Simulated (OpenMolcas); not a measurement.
# CH4FSi (SMILES [CH2][SiH2]F), step by step, part 4 of 4

OpenMolcas 26.06. The steps go on from the part before.

## (6) An energy scan at MC-PDFT[tPBE](3,3)/ANO-RCC-VDZP (DKH2) (run 5)

Contents of step5.input:

```
>>> COPY $CurrDir/step2.RasOrb $Project.RasOrb
>>> ForEach K in (1, 2, 3, 4, 5, 6, 7, 8, 9)

&gateway
  coord
  $CurrDir/point$K.xyz
  basis
  ANO-RCC-VDZP
  group
  NoSym

&seward

&rasscf
  fileorb
  $Project.RasOrb
  spin
  2
  nactel
  3 0 0
  inactive
  15
  ras2
  3
  orblisting
  Nothing

&mcpdft
  ksdft
  T:PBE
>>> EndDo
```

Command:

```bash
export MOLCAS_MEM=1860
pymolcas step5.input > step5.log
```

Log:

```text
--- Start Module: gateway ---

                                              &GATEWAY

                       available to each process: 1.9 GB of memory, 1 thread

++    Symmetry information:
      ---------------------

                    Character Table for C1

                             E
                    a        1  x, y, xy, Rz, z, xz, Ry, yz, Rx, I
--

++    Basis set information:
      ----------------------

      Basis set label: C.ANO-RCC...3S2P1D.

      Electronic valence basis set:
      ------------------
      Associated Effective Charge   6.000000 au
      Associated Actual Charge      6.000000 au
      Nuclear Model: Point charge

      Shell  nPrim  nBasis  Cartesian Spherical Contaminant
         s      14       3        X
         p       9       2        X
         d       4       1                 X

      Basis set label: SI.ANO-RCC...4S3P1D.

      Electronic valence basis set:
      ------------------
      Associated Effective Charge  14.000000 au
      Associated Actual Charge     14.000000 au
      Nuclear Model: Point charge

      Shell  nPrim  nBasis  Cartesian Spherical Contaminant
         s      17       4        X
         p      12       3        X
         d       5       1                 X

      Basis set label: F.ANO-RCC...3S2P1D.

      Electronic valence basis set:
      ------------------
      Associated Effective Charge   9.000000 au
      Associated Actual Charge      9.000000 au
      Nuclear Model: Point charge

      Shell  nPrim  nBasis  Cartesian Spherical Contaminant
         s      14       3        X
         p       9       2        X
         d       4       1                 X

      Basis set label: H.ANO-RCC...2S1P.

      Electronic valence basis set:
      ------------------
      Associated Effective Charge   1.000000 au
      Associated Actual Charge      1.000000 au
      Nuclear Model: Point charge

      Shell  nPrim  nBasis  Cartesian Spherical Contaminant
         s       8       2        X
         p       4       1        X
--

++    Molecular structure info:
      -------------------------

                    ************************************************
                    **** Cartesian Coordinates / bohr, angstrom ****
                    ************************************************

     Center  Label                x              y              z                     x              y              z
        1      C1              -1.662490       0.642042      -0.906757             -0.879752       0.339754      -0.479835
        2      SI2              1.097455      -0.186414       0.998654              0.580748      -0.098646       0.528465
        3      F3               1.218397      -3.195236       1.297231              0.644748      -1.690846       0.686465
        4      H4              -2.917457      -0.769772      -1.705544             -1.543852      -0.407346      -0.902535
        5      H5              -2.161567       2.587704      -1.326465             -1.143852       1.369354      -0.701935
        6      H6               0.963571       0.813716       3.317036              0.509900       0.430600       1.755300
        7      H7               3.488714       0.644688      -0.218707              1.846148       0.341154      -0.115735

                    ***************************************
                    *    InterNuclear Distances / bohr    *
                    ***************************************

               1 C1            2 SI2           3 F3            4 H4            5 H5            6 H6
    1 C1       0.000000
    2 SI2      3.454595        0.000000
    3 F3       5.280320        3.026018        0.000000
    4 H4       2.050908        4.875706        5.657281        0.000000
    5 H5       2.052031        4.870640        7.193770        3.462329        0.000000
    6 H6       4.976555        2.528454        4.496248        6.541875        5.871595        0.000000
    7 H7       5.196954        2.809060        4.711414        6.726843        6.076851        4.348149

               7 H7
    7 H7       0.000000

                    *******************************************
                    *    InterNuclear Distances / angstrom    *
                    *******************************************

               1 C1            2 SI2           3 F3            4 H4            5 H5            6 H6
    1 C1       0.000000
    2 SI2      1.828093        0.000000
    3 F3       2.794225        1.601300        0.000000
    4 H4       1.085294        2.580113        2.993704        0.000000
    5 H5       1.085888        2.577432        3.806779        1.832185        0.000000
    6 H6       2.633479        1.338000        2.379312        3.461811        3.107114        0.000000
    7 H7       2.750109        1.486491        2.493173        3.559692        3.215731        2.300941

               7 H7
    7 H7       0.000000

                    **************************************
                    *    Valence Bond Angles / degree    *
                    **************************************
                          Atom centers                 Phi
                      4 H4       1 C1       5 H5       115.10
                      6 H6       2 SI2      7 H7       108.99
--

            Nuclear Potential Energy            108.56628606 au

--- Stop Module: gateway /rc=_RC_ALL_IS_WELL_ ---

--- Start Module: seward ---

                                              &SEWARD

                       available to each process: 1.9 GB of memory, 1 thread

[... 131 lines left out ...]
      Convergence after 12 iterations
[... 12 lines left out ...]
      conf/sym  111     Coeff  Weight
[... 14 lines left out ...]
      RASSCF energy for state  1                   -429.35639774
[... 42 lines left out ...]
      Dipole Moment (debye):
[... 124 lines left out ...]
      Wave function energy weight                0.00
[... 262 lines left out ...]
      Nuclear repulsion energy =  107.85101302
[... 88 lines left out ...]
      printout of CI-coefficients larger than  0.05 for root  1
[... 9 lines left out ...]
      *                                                    Final results                                                     *
[... 19 lines left out ...]
::    RASSCF root number  1 Total energy:   -429.36493716
[... 98 lines left out ...]
      Spin density orbitals for root   1 are written to the SPDORB.1 file
[... 117 lines left out ...]
      Total MCPDFT energy for state   1                                  -430.28236556
[... 277 lines left out ...]
      Convergence after 13 iterations
[... 12 lines left out ...]
      conf/sym  111     Coeff  Weight
[... 14 lines left out ...]
      RASSCF energy for state  1                   -429.35742564
[... 42 lines left out ...]
      Dipole Moment (debye):
[... 124 lines left out ...]
      Wave function energy weight                0.00
[... 261 lines left out ...]
      Nuclear repulsion energy =  106.48375550
[... 88 lines left out ...]
      printout of CI-coefficients larger than  0.05 for root  1
[... 9 lines left out ...]
      *                                                    Final results                                                     *
[... 19 lines left out ...]
::    RASSCF root number  1 Total energy:   -429.33209829
[... 100 lines left out ...]
      Spin density orbitals for root   1 are written to the SPDORB.1 file
[... 117 lines left out ...]
      Total MCPDFT energy for state   1                                  -430.25745609
[... 277 lines left out ...]
      Convergence after 14 iterations
[... 12 lines left out ...]
      conf/sym  111     Coeff  Weight
[... 14 lines left out ...]
      RASSCF energy for state  1                   -429.29059207
[... 42 lines left out ...]
      Dipole Moment (debye):
[... 126 lines left out ...]
      Wave function energy weight                0.00
[... 261 lines left out ...]
      Nuclear repulsion energy =  104.89970504
[... 88 lines left out ...]
      printout of CI-coefficients larger than  0.05 for root  1
[... 9 lines left out ...]
      *                                                    Final results                                                     *
[... 19 lines left out ...]
::    RASSCF root number  1 Total energy:   -429.24137455
[... 100 lines left out ...]
      Spin density orbitals for root   1 are written to the SPDORB.1 file
[... 117 lines left out ...]
      Total MCPDFT energy for state   1                                  -430.18355353
[... 277 lines left out ...]
      Convergence after 13 iterations
[... 12 lines left out ...]
      conf/sym  111     Coeff  Weight
[... 14 lines left out ...]
      RASSCF energy for state  1                   -429.19332962
[... 42 lines left out ...]
      Dipole Moment (debye):
[... 124 lines left out ...]
      Wave function energy weight                0.00
[... 261 lines left out ...]
      Nuclear repulsion energy =  103.47327341
[... 88 lines left out ...]
      printout of CI-coefficients larger than  0.05 for root  1
[... 9 lines left out ...]
      *                                                    Final results                                                     *
[... 19 lines left out ...]
::    RASSCF root number  1 Total energy:   -429.14709650
[... 98 lines left out ...]
      Spin density orbitals for root   1 are written to the SPDORB.1 file
[... 117 lines left out ...]
      Total MCPDFT energy for state   1                                  -430.11588760
[... 277 lines left out ...]
      Convergence after 40 iterations
[... 12 lines left out ...]
      conf/sym  111     Coeff  Weight
[... 14 lines left out ...]
      RASSCF energy for state  1                   -429.21328173
[... 42 lines left out ...]
      Dipole Moment (debye):
[... 35 lines left out ...]
      LoProp Charges per center

                   C1       SI2      F3       H4       H5       H6       H7
      Nuclear      6.0000  14.0000   9.0000   1.0000   1.0000   1.0000   1.0000
      Electronic  -6.4558 -13.1961  -9.5489  -0.8619  -0.8672  -1.0003  -1.0698

      Total       -0.4558   0.8039  -0.5489   0.1381   0.1328  -0.0003  -0.0698
--

      Natural Bond Order analysis for root number:  1

++    Natural Bond Order analysis
      ---------------------------
      Based on LoProp computed density
      -------------------------------------------------------------------------------------
      Atom A       Atom B       Bond Order
        C1           SI2            0.823
      -------------------------------------------------------------------------------------
      NBO located      1.645 electrons involved in    1 bonds.
      NBO located      0.998 non-bonded electrons on atom C1
      NBO located      0.995 non-bonded electrons on atom SI2
      NBO located      0.997 non-bonded electrons on atom SI2
      NBO located      1.000 non-bonded electrons on atom SI2
      NBO located      1.000 non-bonded electrons on atom SI2
      NBO located      1.000 non-bonded electrons on atom SI2
      NBO located      1.000 non-bonded electrons on atom F3
      NBO located      0.985 non-bonded electrons on atom F3
      NBO located      0.982 non-bonded electrons on atom F3
      The remaining    7.778 electrons are to be considered as diffuse
--

--

      Average orbitals are written to the RASORB file
      Natural orbitals for root   1 are written to the RASORB.1 file
      Spin density orbitals for root   1 are written to the SPDORB.1 file

--- Stop Module: rasscf /rc=_RC_ALL_IS_WELL_ ---
--- Module rasscf spent 6 seconds ---

--- Start Module: mcpdft ---

                                              &MCPDFT

                       available to each process: 1.9 GB of memory, 1 thread

 ###############################################################################
 ###    WARNING: Deprecation warning: KSDF should be replaced                ###
 ###    with FUNC keyword                                                    ###
 ###############################################################################

++    Wave function specifications:
      -----------------------------

      Number of closed shell electrons          30
      Number of electrons in active shells       3
      Max number of holes in RAS1 space          0
      Max nr of electrons in RAS3 space          0
      Number of inactive orbitals               15
      Number of active orbitals                  3
      Number of secondary orbitals              48
      Spin quantum number                      0.5
      State symmetry                             1
      Number of CSFs                             8
      Number of RASSCF root(s) available         1
--

++    Orbital specifications:
      -----------------------

      Symmetry species                           1
                                                 a
      Frozen orbitals                            0
      Inactive orbitals                         15
      Active orbitals                            3
      RAS1 orbitals                              0
      RAS2 orbitals                              3
      RAS3 orbitals                              0
      Secondary orbitals                        48
      Deleted orbitals                           0
      Number of basis functions                 66
--

++    MCPDFT specifications:
      ----------------------

      Cholesky decomposition                     Off
      Type of calculation                        MC-PDFT
      On-Top Functional                          T:PBE
      Exchange scaling factor                    1.00
      Correlation scaling factor                 1.00
      Wave function energy weight                0.00
--

      Numerical integration parameters
      --------------------------------
      Radial quadrature type:                         MHL
      Size of radial grid:                            75
      Lebedev angular grid:                           29
      Angular grid pruned with the crowding factor:  3.00E+00
                                 and fading factor:  6.00E+00
      Screening threshold for integral computation:   1.00E-11
      Radial quadrature accuracy:                     1.00E-25
      Maximum batch size:                             128
      AO values are stored on disk

++    DFT functional specifications:
      ------------------------------
      Using Libxc version: 6.2.2
      Please cite the following reference:
      S. Lehtola, C. Steigemann, M. J.T. Oliveira, and M. A.L. Marques.,  SoftwareX 7, 1–5 (2018) doi:10.1016/j.softx.2017.11.002

      * Perdew, Burke & Ernzerhof
        - J. P. Perdew, K. Burke, and M. Ernzerhof.,  Phys. Rev. Lett. 77, 3865 (1996) doi:10.1103/PhysRevLett.77.3865
        - J. P. Perdew, K. Burke, and M. Ernzerhof.,  Phys. Rev. Lett. 78, 1396 (1997) doi:10.1103/PhysRevLett.78.1396
      * Perdew, Burke & Ernzerhof
        - J. P. Perdew, K. Burke, and M. Ernzerhof.,  Phys. Rev. Lett. 77, 3865 (1996) doi:10.1103/PhysRevLett.77.3865
        - J. P. Perdew, K. Burke, and M. Ernzerhof.,  Phys. Rev. Lett. 78, 1396 (1997) doi:10.1103/PhysRevLett.78.1396
--
   File JOBOLD not found -- use JOBIPH.
      The MO-coefficients are taken from the file:
      JOBIPH
 Reference MC-SCF energies taken from JOBIPH

++    MC-PDFT RESULTS, STATE 0001
      ---------------------------

      MCSCF reference energy                                             -429.21328173

      Integrated total density:                                                 33.000
      Integrated alpha density before functional transformation:                17.000
      Integrated  beta density before functional transformation:                16.000
      Integrated alpha density  after functional transformation:                17.384
      Integrated  beta density  after functional transformation:                15.616
      Integrated alpha tau     before functional transformation:                 0.000
      Integrated  beta tau     before functional transformation:                 0.000
      Integrated alpha tau      after functional transformation:                 0.000
      Integrated  beta tau      after functional transformation:                 0.000
      NOTE:
      Densities after transformation are intermediate quantities
      and should not be interpreted as real spin densities

      Exchange energy scaling factor                                          1.000000
      Correlation energy scaling factor                                       1.000000

      Integrated alpha exchange energy                                      -18.790197
      Integrated beta  exchange energy                                      -18.132438
      Integrated  correlation   energy                                       -1.105773

      Nuclear Repulsion energy                                            102.72160683
      CASSCF contribution energy                                         -392.13661929
      On-top energy                                                       -38.02840851

      Total MCPDFT energy for state   1                                  -430.16502780
--

::    MCPDFT root number  1 Total energy:   -430.16502780

--- Stop Module: mcpdft /rc=_RC_ALL_IS_WELL_ ---
--- Module mcpdft spent 1 second ---

>>> END FOREACH

.##################.
.# Happy landing! #.
.##################.

    Timing: Wall=84.78 User=73.09 System=11.58
```

Run time: 85 s. Hardware: 1 thread of Arm Neoverse V1, shared host; peak memory 0.42 GiB.

The scan, from its lowest point:

| H6–Si2 (Å) | energy (kJ/mol) |
| --- | --- |
| 1.338 | 27.9 |
| 1.486 | 0.0 |
| 1.635 | 12.2 |
| 1.858 | 65.4 |
| 2.155 | 155.0 |
| 2.527 | 259.4 |
| 2.973 | 355.9 |
| 3.567 | 437.1 |
| 4.459 | 308.1 |

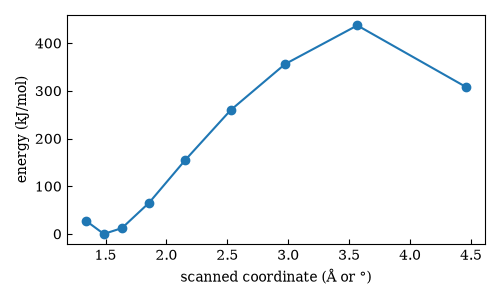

Energy along the scan.

Past 3.57 Å the energy drops again. On a bond that is being broken this is more likely a change to another orbital solution than a real barrier; the points needn't lie on one state.

## (7) Summary of results

This closing draws on all 4 parts.

| quantity | value |
| --- | --- |
| run 1, ROHF/ANO-RCC-MB: total energy | -429.10280 Eh |
| run 1, ROHF/ANO-RCC-MB: dipole moment | 2.04 D |
| run 2, CASSCF(3,3)/ANO-RCC-VDZP: total energy | -429.36494 Eh |
| run 2, CASSCF(3,3)/ANO-RCC-VDZP: dipole moment (CASSCF density) | 2.10 D |
| run 3, CASPT2(3,3)/ANO-RCC-VDZP: lowest energy of the scan | -429.76981 Eh |
| run 4, SC-NEVPT2(3,3)/ANO-RCC-VDZP: lowest energy of the scan | -429.76420 Eh |
| run 5, MC-PDFT[tPBE](3,3)/ANO-RCC-VDZP: lowest energy of the scan | -430.28237 Eh |

What this shows: Mulliken charges (run 1, ROHF/ANO-RCC-MB) run from -0.58 on F3 to +1.01 on Si2; they depend strongly on the basis. Mulliken charges (run 2, CASSCF(3,3)/ANO-RCC-VDZP) run from -0.51 on F3 to +0.93 on Si2. The run (run 3, CASPT2(3,3)/ANO-RCC-VDZP) may have ended on a state above the lowest. The run (run 4, SC-NEVPT2(3,3)/ANO-RCC-VDZP) may have ended on a state above the lowest. The run (run 5, MC-PDFT[tPBE](3,3)/ANO-RCC-VDZP) may have ended on a state above the lowest.
